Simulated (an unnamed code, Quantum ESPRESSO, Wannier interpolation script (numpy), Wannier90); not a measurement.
# Ni: intrinsic Hall effects, part 3 of 3

Aim: the intrinsic anomalous Hall and Nernst conductivities of Ni, and how far they are converged.

Quantum ESPRESSO and Wannier90; PBE, plane waves, spinors with spin–orbit coupling; Wannier interpolation.

So far, Hall vector (S/cm (yz): step 8 (Hall conductivity by postw90) 622.

### 10. Berry-phase sums

Level of this step: Wannier interpolation of PBE plane-wave DFT on spinors with spin-orbit coupling, PseudoDojo norm-conserving fully relativistic potentials; rigid bands, intrinsic parts; majority spin along the axis (Wannier interpolation script (numpy)).

Now the model is summed over the zone. Several meshes show the convergence; the finer ones use the symmetry of the state to skip equivalent points.

A script takes Wannier90's subspace and gauge as they are, with no iterations of its own, and reads the exact spin matrices. Pairs of states closer than 0.02 eV are damped in the spin and orbital sums (the key broadening serves the optics alone). Meshes are rounded to multiples of the Wannier mesh, and the results are averaged over the point group, which imposes its zeros and equalities. Vectors are given as (σ_yz, σ_zx, σ_xy). The axis is that of the majority spin, which the programs print as a positive magnetization (up less down electrons); the magnetic moment of electrons points against their spin, so papers that count along it give the other sign.

File berry.in:

```
seed = w
model = wannier90
reduce_mesh = true
fermi_energy = 18.50483
temperature = 300
threads = 4
electrons = 10
moments = 0.441 0.441 0.441
meshes = 49 49 49  105 105 105  154 154 154
outer_window = 9.16 59.91
frozen_window = 9.16 21.5
broadening = 0.2
plane = -0.5 -0.0 -0.5  1 0 0  0 0 1
plane_points = 61
node_window = 0.2
node_mesh = 14
```

Launch:

```console
$ python berry.py berry.in
```

The program printed:

```text
Wannier interpolation of Berry-phase quantities

 bands 38, functions 18, k-points 343 (7 7 7), neighbours 8
 states in the outer window: 22 to 36; frozen: 10 to 12
 subspace: Omega_I = 10.5009 A^2 [...]; least singular value of the projections 2.44e-01; [...]; share on the trial orbitals 0.9724
 total spread 20.1290 A^2
   n      centre (A)                     spread (A^2)
   1    0.0000    0.0000    0.0000     1.8531
   2    0.0000    0.0000    0.0000     1.8593
   3    0.0000    0.0000    0.0000     1.9068
   4    0.0000    0.0000    0.0000     1.9139
   5    0.0000    0.0000    0.0000     1.9068
   6    0.0000    0.0000    0.0000     1.9139
[...]
sums are averaged over 12 operations of the point group (6 with time reversal)
 Fermi level of the model for 10 electrons at 300 K: 18.5202 eV (+15 meV from the typed one)
 model ready after 23 s

 anomalous Hall conductivity at the Fermi level (S/cm)
   mesh            T = 0: yz          zx          xy    |  T: yz          zx          xy       seconds   points summed
   49   49   49       1354.6      1354.6      1354.6  |      1208.4      1208.4      1208.4      34.5    117649
  105  105  105       1272.4      1272.4      1272.4  |      1280.5      1280.5      1280.5      35.5    117992
  154  154  154       1275.2      1275.2      1275.2  |      1219.6      1219.6      1219.6     102.1    351232
 mesh 49 49 49: spin Hall z:xy x:yz y:zx    1693.9    1693.9    1693.9; orbital    1006.7    1006.7    1006.7; Nernst   1.216   1.216   1.216
 mesh 105 105 105: spin Hall z:xy x:yz y:zx    1705.7    1705.7    1705.7; orbital    1036.3    1036.3    1036.3; Nernst   2.350   2.350   2.350
 mesh 154 154 154: spin Hall z:xy x:yz y:zx    1698.6    1698.6    1698.6; orbital    1026.8    1026.8    1026.8; Nernst   1.614   1.614   1.614
 largest part removed by the averaging on the shifted mesh 49 49 49 (noise of model and mesh): ahc 76, shc 19, ohc 122

 at the Fermi level, T = 300 K: states below 10.000, density of states 1.658 /eV a cell
 anomalous Nernst conductivity yz zx xy (A/(m K)):     1.614     1.614     1.614
 plasma energies xx yy zz (eV):    6.674    6.674    6.674
 spin moment of the model (muB):    0.386    0.386    0.386
 orbital moment about the atoms (muB):   0.0331   0.0331   0.0331
 spin Hall conductivity ((hbar/e) S/cm); rows current, columns field
   x         0.0     -242.7      242.7
           377.6       98.6     1698.6
          -377.6    -1698.6      -98.6
   y       -98.6     -377.6    -1698.6
           242.7        0.0     -242.7
          1698.6      377.6       98.6
   z        98.6     1698.6      377.6
         -1698.6      -98.6     -377.6
          -242.7      242.7        0.0
 orbital (atom-centred) Hall conductivity ((hbar/e) S/cm); rows current, columns field
   x         0.0       15.4      -15.4
            22.8      -67.0     1026.8
           -22.8    -1026.8       67.0
   y        67.0      -22.8    -1026.8
           -15.4        0.0       15.4
          1026.8       22.8      -67.0
   z       -67.0     1026.8       22.8
         -1026.8       67.0      -22.8
            15.4      -15.4        0.0
[...]
curvature map on 61 x 61 points: largest |Omega| x y z (A^2)    36325.8     8726.0    36325.7

 touching points of neighbouring bands within 0.2 eV: 28 found (17 s; the search isn't exhaustive)
    k (fractional)              lower band  E-EF (eV)  Chern number
  -0.1022  -0.0001  -0.3666       11      -0.030 line or unresolved
  -0.0001  -0.3666  -0.1022       11      -0.030 line or unresolved
  -0.3666  -0.1022  -0.0001       11      -0.030 line or unresolved
   0.0001   0.1022   0.3666       11      -0.030 line or unresolved
   0.3666   0.0001   0.1022       11      -0.030 line or unresolved
   0.0001   0.3666   0.1022       11      -0.030 line or unresolved
  -0.3664  -0.3664   0.0091       10      -0.042       -1
  -0.3664   0.0091  -0.3664       10      -0.042       -1
   0.0091  -0.3664  -0.3664       10      -0.042       -1
   0.3748   0.0021   0.3748       11       0.036       +1
   0.3748   0.3748   0.0021       11       0.036       +1
   0.0021   0.3748   0.3748       11       0.036       +1
  -0.4003  -0.3769  -0.0227        9      -0.041       +1
  -0.0227  -0.3769  -0.4003        9      -0.041 line or unresolved
  -0.3769  -0.0227  -0.4003        9      -0.041 line or unresolved
  -0.0227  -0.4003  -0.3769        9      -0.041       +1
  -0.4003  -0.0227  -0.3769        9      -0.041       +1
  -0.3769  -0.4003  -0.0227        9      -0.041       +1
  -0.3748  -0.0021  -0.3748       11       0.036       -1
  -0.0021  -0.3748  -0.3748       11       0.036       -1
  -0.3748  -0.3748  -0.0021       11       0.036       -1
  -0.1022  -0.3666  -0.0001       11      -0.030 line or unresolved
  -0.0001  -0.1022  -0.3666       11      -0.030 line or unresolved
   0.3666   0.1022   0.0001       11      -0.030 line or unresolved
   0.4784  -0.4776  -0.4776       10       0.150 line or unresolved
  -0.4776  -0.4776   0.4784       10       0.150 line or unresolved
  -0.4776   0.4784  -0.4776       10       0.150 line or unresolved
   0.1022   0.0001   0.3666       11      -0.030 line or unresolved

 done after 216 s
```

The job ended after 3.6 min (4 threads of Arm Neoverse N1, shared host; peak memory 0.39 GiB; 13 min of CPU time).

The model follows the run's bands within 1.5 eV of the Fermi energy to 18 meV r.m.s. and 182 meV at worst, inside the 50 and 400 meV that were set as limits.

On the meshes from coarse to fine the Hall conductivity along the spin axis at 300 K reads 2093, 2218 and 2112 S/cm. The last step changes it by about 5 %.

T = 300 K, mesh [154, 154, 154]. Anomalous Hall conductivity, yz = zx = xy against shift of the Fermi energy, zero at the neutral filling:

| shift of the Fermi energy (eV) | anomalous Hall conductivity, yz = zx = xy (S/cm) |
| --- | --- |
| -1.50 | -333 |
| -1.25 | -353 |
| -1.00 | -1085 |
| -0.75 | -1494 |
| -0.50 | -239 |
| -0.25 | 228 |
| 0.00 | 1220 |
| 0.25 | 635 |
| 0.50 | 161 |
| 0.75 | 87.7 |
| 1.00 | 56.5 |
| 1.25 | 39.4 |
| 1.50 | 28.8 |

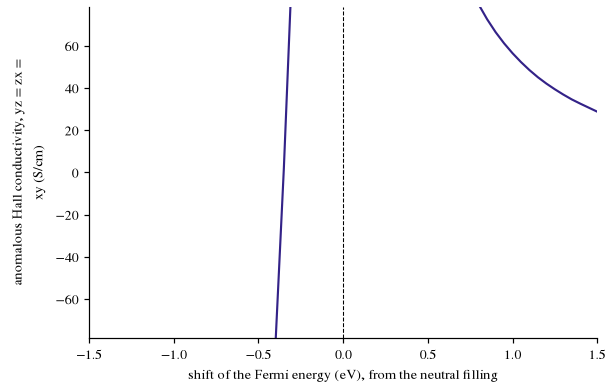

Anomalous Hall conductivity, yz = zx = xy, plotted against shift of the Fermi energy. Below 1 eV the curve runs off the scale.

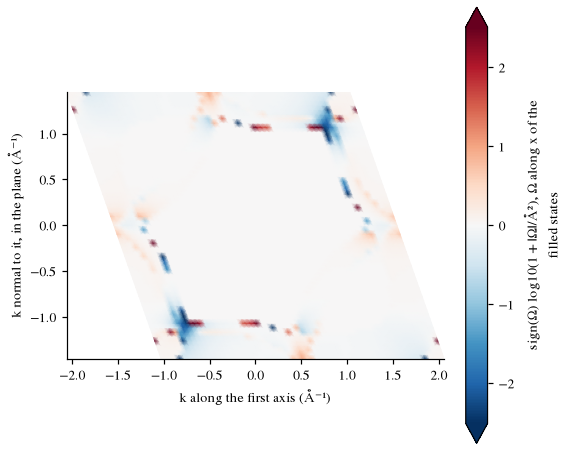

Sign(Ω) log10(1 + |Ω|/Å²), Ω along x of the filled states over k along [1.0, 0.0, 0.0] and k along [0.0, 0.0, 1.0].

Touching points found near the Fermi energy:

| k1 | k2 | k3 | lower band of the model | E - EF (eV) | Chern number (0: line or unresolved) |
| --- | --- | --- | --- | --- | --- |
| -0.1022 | -1.00e-4 | -0.3666 | 11 | -0.03 | 0 |
| -1.00e-4 | -0.3666 | -0.1022 | 11 | -0.03 | 0 |
| -0.3666 | -0.1022 | -1.00e-4 | 11 | -0.03 | 0 |
| 1.00e-4 | 0.1022 | 0.3666 | 11 | -0.03 | 0 |
| 0.3666 | 1.00e-4 | 0.1022 | 11 | -0.03 | 0 |
| 1.00e-4 | 0.3666 | 0.1022 | 11 | -0.03 | 0 |
| -0.3664 | -0.3664 | 0.0091 | 10 | -0.042 | -1 |
| -0.3664 | 0.0091 | -0.3664 | 10 | -0.042 | -1 |
| 0.0091 | -0.3664 | -0.3664 | 10 | -0.042 | -1 |
| 0.3748 | 0.0021 | 0.3748 | 11 | 0.036 | 1 |
| 0.3748 | 0.3748 | 0.0021 | 11 | 0.036 | 1 |
| 0.0021 | 0.3748 | 0.3748 | 11 | 0.036 | 1 |
| -0.4003 | -0.3769 | -0.0227 | 9 | -0.041 | 1 |
| -0.0227 | -0.3769 | -0.4003 | 9 | -0.041 | 0 |
| -0.3769 | -0.0227 | -0.4003 | 9 | -0.041 | 0 |
| -0.0227 | -0.4003 | -0.3769 | 9 | -0.041 | 1 |
| -0.4003 | -0.0227 | -0.3769 | 9 | -0.041 | 1 |
| -0.3769 | -0.4003 | -0.0227 | 9 | -0.041 | 1 |
| -0.3748 | -0.0021 | -0.3748 | 11 | 0.036 | -1 |
| -0.0021 | -0.3748 | -0.3748 | 11 | 0.036 | -1 |
| -0.3748 | -0.3748 | -0.0021 | 11 | 0.036 | -1 |
| -0.1022 | -0.3666 | -1.00e-4 | 11 | -0.03 | 0 |
| -1.00e-4 | -0.1022 | -0.3666 | 11 | -0.03 | 0 |
| 0.3666 | 0.1022 | 1.00e-4 | 11 | -0.03 | 0 |
| 0.4784 | -0.4776 | -0.4776 | 10 | 0.15 | 0 |
| -0.4776 | -0.4776 | 0.4784 | 10 | 0.15 | 0 |
| -0.4776 | 0.4784 | -0.4776 | 10 | 0.15 | 0 |
| 0.1022 | 1.00e-4 | 0.3666 | 11 | -0.03 | 0 |

Lorentzian half width 0.2 eV; sound only where both levels lie in the frozen window. The interband conductivity by photon energy:

| photon energy (eV) | Re xx = Re yy = Re zz (S/cm) | Re yz = Re zx = Re xy (S/cm) | Im yz = Im zx = Im xy (S/cm) |
| --- | --- | --- | --- |
| 0.000 | 4963 | 395 | 0 |
| 0.500 | 4015 | -50 | 211 |
| 1.000 | 4894 | -126 | 37 |
| 1.500 | 4993 | -89 | -26 |
| 2.000 | 5062 | -36 | -66 |
| 2.500 | 3986 | -6 | -41 |
| 3.000 | 3562 | -5 | -32 |
| 3.500 | 2996 | 4 | -36 |
| 4.000 | 2632 | 13 | -33 |
| 4.500 | 2590 | 27 | -30 |
| 5.000 | 4011 | 51 | -10 |
| 5.500 | 5259 | 16 | 37 |
| 6.000 | 3814 | -10 | 9 |

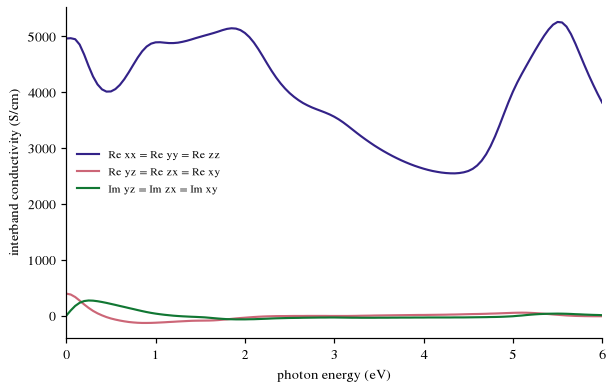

Interband conductivity against photon energy.

### 11. Spin Hall conductivity by postw90

postw90 gives one component by its own formula, as a check of size and sign.

File w.win:

```
(the same file with)
berry = true
berry_task = shc
shc_method = qiao
berry_kmesh = 42 42 42
shc_alpha = 1
shc_beta = 2
shc_gamma = 3
kubo_adpt_smr = false
kubo_smr_fixed_en_width = 0.1
fermi_energy_min = 17.5048
fermi_energy_max = 19.5048
fermi_energy_step = 0.1
```

Launch:

```console
$ OMP_NUM_THREADS=1 mpirun -n 4 postw90.x w > shc.out
```

The program printed:

```text
[excerpt: banners, tables of k-points and intermediate centres left out]
                                    SYSTEM
                                    ------
                              Lattice Vectors (Ang)
                    a_1     0.000000   1.761935   1.761935
                    a_2     1.761935   0.000000   1.761935
                    a_3     1.761935   1.761935   0.000000
                   Unit Cell Volume:      10.93955  (Ang^3)
                        Reciprocal-Space Vectors (Ang^-1)
                    b_1    -1.783035   1.783035   1.783035
                    b_2     1.783035  -1.783035   1.783035
                    b_3     1.783035   1.783035  -1.783035
 *----------------------------------------------------------------------------*
 |   Site       Fractional Coordinate          Cartesian Coordinate (Ang)     |
 +----------------------------------------------------------------------------+
 | ni   1   0.00000   0.00000   0.00000   |    0.00000   0.00000   0.00000    |
 *----------------------------------------------------------------------------*
 *-------------------------------- POSTW90 -----------------------------------*
 |  Number of Wannier Functions               :                18             |
 |  Number of electrons per state             :                 1             |
 |  Scissor shift applied to conduction bands :             0.000             |
 |  Number of valence bands                   :       not defined             |
 |  Fermi energy     :      21 steps from   17.505 to   19.505 eV             |
 |  Output verbosity (1=low, 5=high)          :                 1             |
 |  Timing Level (1=low, 5=high)              :                 1             |
 |  Optimisation (0=memory, 3=speed)          :                 3             |
[... cut ...]
 +----------------------------------------------------------------------------+
 | Completeness relation is fully satisfied [Eq. (B1), PRB 56, 12847 (1997)]  |
 +----------------------------------------------------------------------------+
 |                  b_k Vectors (Ang^-1) and Weights (Ang^2)                  |
 |                  ----------------------------------------                  |
 |            No.         b_k(x)      b_k(y)      b_k(z)        w_b           |
 |            ---        --------------------------------     --------        |
 +----------------------------------------------------------------------------+
 |                           b_k Directions (Ang^-1)                          |
 |                           -----------------------                          |
 |            No.           x           y           z                         |
 |            ---        --------------------------------                     |
 +----------------------------------------------------------------------------+
 Reading restart information from file w.chk :
 written on   at 19:28:25 ... done
 Reading overlaps from w.mmn in get_AA_R
 Reading spin matrices from w.spn in get_SS_R : Created
 Reading spin matrices from w.spn in get_SHC_R : Created
 Reading overlaps from w.mmn in get_SHC_R
 Properties calculated in module  b e r r y
   * Spin Hall Conductivity
     Qiao's SHC (Phys.Rev.B 98.214402)
     Fermi energy scan
 Calculation started
 Interpolation grid: 42 42 42
 Using fixed smearing
       fixed smearing width    0.100 eV
 Output data files related to Spin Hall conductivity:
   * w-shc-fermiscan.dat
 All done: postw90 exiting
```

The component asked for, z:xy, has its spin off the axis of the moments.

T = 0 K, mesh [42, 42, 42]. Table of spin Hall conductivity, z:xy by shift of the Fermi energy, zero at the Fermi energy typed for the model:

| shift of the Fermi energy (eV) | spin Hall conductivity, z:xy ((hbar/e) S/cm) |
| --- | --- |
| -1.000 | 122 |
| -0.900 | 408 |
| -0.800 | 782 |
| -0.700 | 1159 |
| -0.600 | 600 |
| -0.500 | 470 |
| -0.400 | 471 |
| -0.300 | 685 |
| -0.200 | 638 |
| -0.100 | 870 |
| 0.000 | 1074 |
| 0.100 | 1205 |
| 0.200 | 1189 |
| 0.300 | 468 |
| 0.400 | 298 |
| 0.500 | 187 |
| 0.600 | 135 |
| 0.700 | 113 |
| 0.800 | 88.3 |
| 0.900 | 74.5 |
| 1.000 | 62.1 |

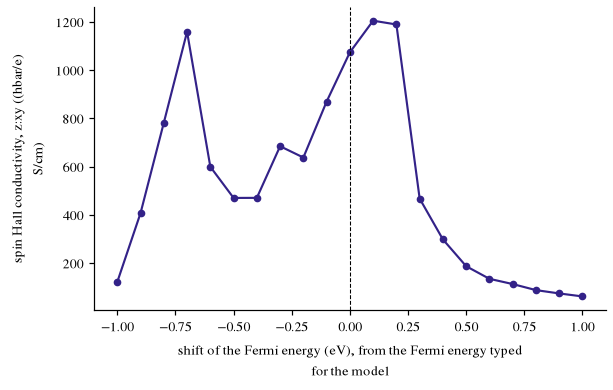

Spin Hall conductivity, z:xy against shift of the Fermi energy.

The scan is centred on the Fermi energy typed for the model. At zero temperature and on this coarse mesh it is a rough check: at zero shift it gives 1074, and the dense sum at 300 K gave 1699 for this component. The two also damp close pairs of states differently (0.1 and 0.02 eV), which matters where spin–orbit splittings are that small.

### 12. A check by hand

The volume an atom is 10.94 Å³, and its cube root, d = 2.22 Å, serves as a length scale. One conductance quantum over that length gives (e²/h)/d = 3.874×10⁻⁵ S / 2.22×10⁻⁸ cm = 1745 S/cm. The computed 2112 S/cm is 1.21 of that. For a sample with a resistivity of 50 μΩ cm (σ = 2×10⁴ S/cm, a value assumed for the example) the Hall angle would be 2112/20000 = 11 %.

### 13. What came out

| Property | Result |
| --- | --- |
| state | ferromagnetic |
| anomalous Hall conductivity at 300 K (yz, zx, xy) | 1220, 1220, 1220 S/cm |
| anomalous Nernst conductivity at 300 K | 1.6, 1.6, 1.6 A/(m K), in doubt |
| Wannier functions | 18, miss along the path 18 meV r.m.s. near the Fermi energy |

In words: At 300 K the intrinsic Hall conductivity along the spin axis is 2112 S/cm. In doubt: the Nernst value (not converged in the mesh). A shift of the Fermi energy by ±0.1 eV moves the largest component between 896 and 1223 S/cm. The curvature is concentrated in small spots (up to 36330 Å² on the map), which is why the sums need dense meshes. The search found 13 touching points with a Chern number within 0.2 eV of the Fermi energy; their charges sum to +1, so the list is not whole. No headline spin Hall value is taken, since the listed components don't have their spin along these moments. Only the intrinsic part is computed; wherever there are carriers, scattering adds side-jump and skew parts of either sign. The typed magnetic state was kept.

Computed beside measured (counted along the magnetisation):

| run | computed (S/cm) | measured | ratio |
| --- | --- | --- | --- |
| PBE | -2112 | -646 | 3.27 |

Verdict: The last run gives 3.27 of the measured value, a clear miss. The cited paper computes -2203 S/cm itself, close to the value here, so the miss is not peculiar to this run. The direction of the moments in the measurement isn't matched here. Measured values hold side-jump and skew-scattering parts, disorder and temperature, and differ between samples; the intrinsic part is sensitive to where the functional puts states near the Fermi energy.

[Logs and program files are shortened in this print: banners, set-up blocks, solver, clock and traceback lines can be left out without a mark of their own.]

[Logs are printed without paths, hosts, clocks, repeated set-up lines and the standing remarks that a program may print on its own settings, such as how far it seeks lower states.]

[Hosts, paths, dates, database ids (printed as entryN), source tags and the programs' standing remarks are cut or masked in the printed files.]

[Where a cell is said to come from a database of computed structures, the database is the Materials Project.]

[Lattice constants of own cells that a recipe calls measured were typed without a cited source.]

[This study's Quantum ESPRESSO runs used version 7.5.]
